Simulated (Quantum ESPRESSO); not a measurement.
# Collinear magnetic orders of Mn3ZnC with Quantum ESPRESSO

Wanted: the moments of Mn3ZnC and the energy of each order that was tried.

Program: Quantum ESPRESSO 7.5. Level of theory: LDA; plane waves with GBRV 1.5 LDA potentials, no spin-orbit coupling. Results are calculated unless marked as measured.

## 1. The structure

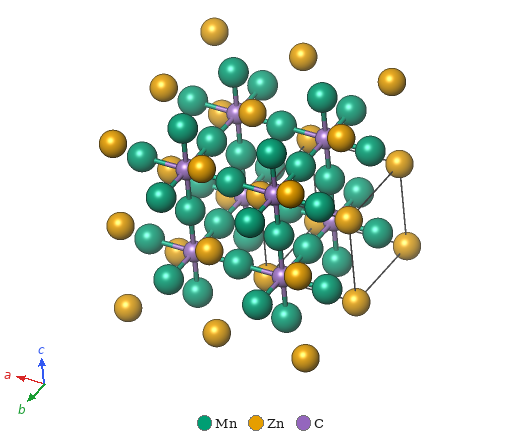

The cell as given, from a free direction (manganese teal, zinc orange, carbon purple). 2×2×2 cells are drawn. Some periodic images of atoms are drawn too.

The cell comes from Materials Project 2023-11-01, a database of computed structures, and need not be the stable phase.

## 2. Start 1: ferro +++

The signs are those of the starting moments on the seeded atoms, the atoms that are given a moment.

Contents of pw.in:

```
&CONTROL
  calculation = 'scf'
  prefix = 'pwscf'
  outdir = './tmp'
  pseudo_dir = './pseudo'
  disk_io = 'nowf'
/
&SYSTEM
  ibrav = 0
  celldm(1) = 8
  nat = 5
  ntyp = 3
  ecutwfc = 40
  ecutrho = 280
  nbnd = 50
  occupations = 'smearing'
  smearing = 'fd'
  degauss = 0.00734986
  nspin = 2
  starting_magnetization(1) = 0.2333
  starting_magnetization(2) = 0
  starting_magnetization(3) = 0
/
&ELECTRONS
  conv_thr = 1d-08
  electron_maxstep = 150
  mixing_beta = 0.3
/
ATOMIC_SPECIES
Mn     54.9380 mn_lda_v1.5.uspp.F.UPF
Zn     65.3800 zn_lda_v1.uspp.F.UPF
C      12.0110 c_lda_v1.2.uspp.F.UPF
CELL_PARAMETERS alat
   0.9154629394817    0.0000000000000    0.0000000000000
   0.0000000000000    0.9154629394817    0.0000000000000
   0.0000000000000    0.0000000000000    0.9154629394817
ATOMIC_POSITIONS crystal
Mn      0.0000000000    0.5000000000    0.5000000000
Mn      0.5000000000    0.5000000000    0.0000000000
Mn      0.5000000000    0.0000000000    0.5000000000
Zn      0.0000000000    0.0000000000    0.0000000000
C       0.5000000000    0.5000000000    0.5000000000
K_POINTS automatic
8 8 8 0 0 0
```

The run is started by

```sh
$ OMP_NUM_THREADS=1 mpirun -n 4 pw.x -nk 4 -in pw.in > pw.out
```

What it wrote:

```text
Program PWSCF v.7.5 starts

     Message from routine setup:
     using ibrav=0 with symmetry is DISCOURAGED, use correct ibrav instead

     K-points division:     npool     =       4
     Subspace diagonalization in iterative solution of the eigenvalue problem:

     G-vector sticks info
     --------------------
     sticks:   dense  smooth     PW     G-vecs:    dense   smooth      PW
     Sum        1201     673    213                31103    13397    2325

     Using Slab Decomposition

     bravais-lattice index     =            0
     lattice parameter (alat)  =       8.0000  a.u.
     unit-cell volume          =     392.8188 (a.u.)^3
     number of atoms/cell      =            5
     number of atomic types    =            3
     number of electrons       =        69.00
     number of Kohn-Sham states=           50
     kinetic-energy cutoff     =      40.0000  Ry
     charge density cutoff     =     280.0000  Ry
     scf convergence threshold =      1.0E-08
     mixing beta               =       0.3000
     number of iterations used =            8  plain     mixing
     Exchange-correlation= SLA  PZ   NOGX NOGC
                           (   1   1   0   0   0   0   0)

     celldm(1)=   8.000000  celldm(2)=   0.000000  celldm(3)=   0.000000
     celldm(4)=   0.000000  celldm(5)=   0.000000  celldm(6)=   0.000000

     crystal axes: (cart. coord. in units of alat)
               a(1) = (   0.915463   0.000000   0.000000 )
               a(2) = (   0.000000   0.915463   0.000000 )
               a(3) = (   0.000000   0.000000   0.915463 )

     reciprocal axes: (cart. coord. in units 2 pi/alat)
               b(1) = (  1.092344  0.000000  0.000000 )
               b(2) = (  0.000000  1.092344  0.000000 )
               b(3) = (  0.000000  0.000000  1.092344 )

     PseudoPot. # 1 for Mn read from file:
     mn_lda_v1.5.uspp.F.UPF
     Pseudo is Ultrasoft + core correction, Zval = 15.0
     Generated by new atomic code, or converted to UPF format
     Using radial grid of  859 points,  6 beta functions with:
                l(1) =   0
                l(2) =   0
                l(3) =   1
                l(4) =   1
                l(5) =   2
                l(6) =   2
     Q(r) pseudized with  8 coefficients,  rinner =    0.950   0.950   0.950
                                                       0.950   0.950

     PseudoPot. # 2 for Zn read from file:
     zn_lda_v1.uspp.F.UPF
     Pseudo is Ultrasoft, Zval = 20.0
     Generated by new atomic code, or converted to UPF format
     Using radial grid of  943 points,  6 beta functions with:
                l(1) =   0
                l(2) =   0
                l(3) =   1
                l(4) =   1
                l(5) =   2
                l(6) =   2
     Q(r) pseudized with  8 coefficients,  rinner =    1.100   1.100   1.100
                                                       1.100   1.100

     PseudoPot. # 3 for C  read from file:
     c_lda_v1.2.uspp.F.UPF
     Pseudo is Ultrasoft + core correction, Zval =  4.0
     Generated by new atomic code, or converted to UPF format
     Using radial grid of  721 points,  4 beta functions with:
                l(1) =   0
                l(2) =   0
                l(3) =   1
                l(4) =   1
     Q(r) pseudized with  8 coefficients,  rinner =    1.100   1.100   1.100

     atomic species   valence    mass     pseudopotential
     Mn               15.00    54.93800     Mn( 1.00)
     Zn               20.00    65.38000     Zn( 1.00)
     C                 4.00    12.01100     C ( 1.00)

     Starting magnetic structure
     atomic species   magnetization
     Mn              0.233
     Zn              0.000
     C               0.000

     48 Sym. Ops., with inversion, found

   Cartesian axes

     site n.     atom                  positions (alat units)
         1        Mn     tau(   1) = (   0.0000000   0.4577315   0.4577315  )
         2        Mn     tau(   2) = (   0.4577315   0.4577315   0.0000000  )
         3        Mn     tau(   3) = (   0.4577315   0.0000000   0.4577315  )
         4        Zn     tau(   4) = (   0.0000000   0.0000000   0.0000000  )
         5        C      tau(   5) = (   0.4577315   0.4577315   0.4577315  )

     number of k points=    35  Fermi-Dirac smearing, width (Ry)=  0.0073
                       cart. coord. in units 2pi/alat
        k(    1) = (   0.0000000   0.0000000   0.0000000), wk =   0.0019531
        k(    2) = (   0.0000000   0.0000000   0.1365429), wk =   0.0117188
        k(    3) = (   0.0000000   0.0000000   0.2730859), wk =   0.0117188
        k(    4) = (   0.0000000   0.0000000   0.4096288), wk =   0.0117188
        k(    5) = (   0.0000000   0.0000000  -0.5461718), wk =   0.0058594
        [... 30 further k-points ...]

     Dense  grid:    31103 G-vectors     FFT dimensions: (  40,  40,  40)

     Smooth grid:    13397 G-vectors     FFT dimensions: (  30,  30,  30)

     Check: negative core charge=   -0.000058
     Generating pointlists ...
     new r_m :   0.1888 (alat units)  1.5105 (a.u.) for type    1
     new r_m :   0.2670 (alat units)  2.1362 (a.u.) for type    2
     new r_m :   0.1888 (alat units)  1.5105 (a.u.) for type    3

     Initial potential from superposition of free atoms

     starting charge      67.4997, renormalised to      69.0000
     Starting wfcs are   56 randomized atomic wfcs

     Self-consistent Calculation

     iteration #  1     ecut=    40.00 Ry     beta= 0.30
     Davidson diagonalization with overlap
     ethr =  1.00E-02,  avg # of iterations =  2.7

     total energy              =   -1095.38854413 Ry
     estimated scf accuracy    <      26.19262337 Ry

     total magnetization       =     7.06 Bohr mag/cell
     absolute magnetization    =     7.31 Bohr mag/cell

     iteration #  2     ecut=    40.00 Ry     beta= 0.30
     Davidson diagonalization with overlap
     ethr =  1.00E-02,  avg # of iterations =  2.4

     total energy              =   -1105.85467302 Ry
     estimated scf accuracy    <      14.32630653 Ry

     total magnetization       =     5.72 Bohr mag/cell
     absolute magnetization    =     6.02 Bohr mag/cell

     iteration #  3     ecut=    40.00 Ry     beta= 0.30
     Davidson diagonalization with overlap
     ethr =  1.00E-02,  avg # of iterations =  2.0

     total energy              =   -1106.43871091 Ry
     estimated scf accuracy    <       2.31020556 Ry

     total magnetization       =     7.26 Bohr mag/cell
     absolute magnetization    =     7.89 Bohr mag/cell

     [... further iterations left out ...]

     iteration # 13     ecut=    40.00 Ry     beta= 0.30
     Davidson diagonalization with overlap
     ethr =  2.55E-08,  avg # of iterations =  1.5

     total energy              =   -1106.33282630 Ry
     estimated scf accuracy    <       0.00001509 Ry

     total magnetization       =     6.35 Bohr mag/cell
     absolute magnetization    =     6.89 Bohr mag/cell

     iteration # 14     ecut=    40.00 Ry     beta= 0.30
     Davidson diagonalization with overlap
     ethr =  2.19E-08,  avg # of iterations =  2.1

     total energy              =   -1106.33283630 Ry
     estimated scf accuracy    <       0.00000144 Ry

     total magnetization       =     6.32 Bohr mag/cell
     absolute magnetization    =     6.87 Bohr mag/cell

     iteration # 15     ecut=    40.00 Ry     beta= 0.30
     Davidson diagonalization with overlap
     ethr =  2.08E-09,  avg # of iterations =  2.0

     total energy              =   -1106.33283656 Ry
     estimated scf accuracy    <       0.00000004 Ry

     total magnetization       =     6.32 Bohr mag/cell
     absolute magnetization    =     6.87 Bohr mag/cell

     iteration # 16     ecut=    40.00 Ry     beta= 0.30
     Davidson diagonalization with overlap
     ethr =  6.42E-11,  avg # of iterations =  2.2

     Magnetic moment per site  (integrated on atomic sphere of radius R)
     atom   1 (R=0.189)  charge= 11.9749  magn=  1.8784
     atom   2 (R=0.189)  charge= 11.9749  magn=  1.8784
     atom   3 (R=0.189)  charge= 11.9749  magn=  1.8784
     atom   4 (R=0.267)  charge= 18.9207  magn= -0.0461
     atom   5 (R=0.189)  charge=  3.0520  magn= -0.1361

     End of self-consistent calculation

     [... lines left out ...]
     the Fermi energy is    15.3006 ev

!    total energy              =   -1106.33283661 Ry
     estimated scf accuracy    <          6.3E-09 Ry
     smearing contrib. (-TS)   =      -0.01116505 Ry
     internal energy E=F+TS    =   -1106.32167157 Ry

     The total energy is F=E-TS. E is the sum of the following terms:
     one-electron contribution =    -640.53014715 Ry
     hartree contribution      =     353.49843014 Ry
     xc contribution           =    -123.83856873 Ry
     ewald contribution        =    -695.45138583 Ry

     total magnetization       =     6.32 Bohr mag/cell
     absolute magnetization    =     6.87 Bohr mag/cell

     convergence has been achieved in  16 iterations

=------------------------------------------------------------------------------=
   JOB DONE.
=------------------------------------------------------------------------------=
```

The job ended after 23 s (4 MPI ranks of Intel Xeon 6975P-C (Granite Rapids), shared host; peak memory 0.48 GiB).

Spin moment in the atom's sphere by atom:

| atom | spin moment in the atom's sphere (μB) |
| --- | --- |
| Mn1 | 1.88 |
| Mn2 | 1.88 |
| Mn3 | 1.88 |
| Zn4 | -0.05 |
| C5 | -0.14 |

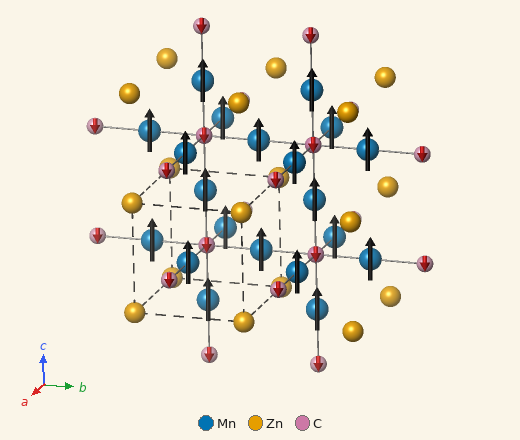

Spin moment in the atom's sphere as arrows, the longest 1.88 μB. Up and down stand for the sign. Arrows give size and sign along the axis of quantisation, drawn up and down the page. Each arrow also spans its atom, so small moments look longer than they are. The two directions have two colours. 1×2×2 cells are drawn. Some periodic images of atoms are drawn too.

Numbers from this step:

| Quantity | Value |
| --- | --- |
| smearing term TS | 0.1519 eV |
| magnetization | 6.325 μB |
| absolute magnetization | 6.869 μB |
| final state | ferromagnetic |

(Part 1 of 2 ends here.)

[Logs and program files are shortened in this print: banners, set-up blocks, solver, clock and traceback lines can be left out without a mark of their own.]

[Logs are printed without paths, hosts, clocks, repeated set-up lines and the standing remarks that a program may print on its own settings, such as how far it seeks lower states.]

[Hosts, paths, dates, database ids (printed as entryN), source tags and the programs' standing remarks are cut or masked in the printed files.]

[Where a cell is said to come from a database of computed structures, the database is the Materials Project.]
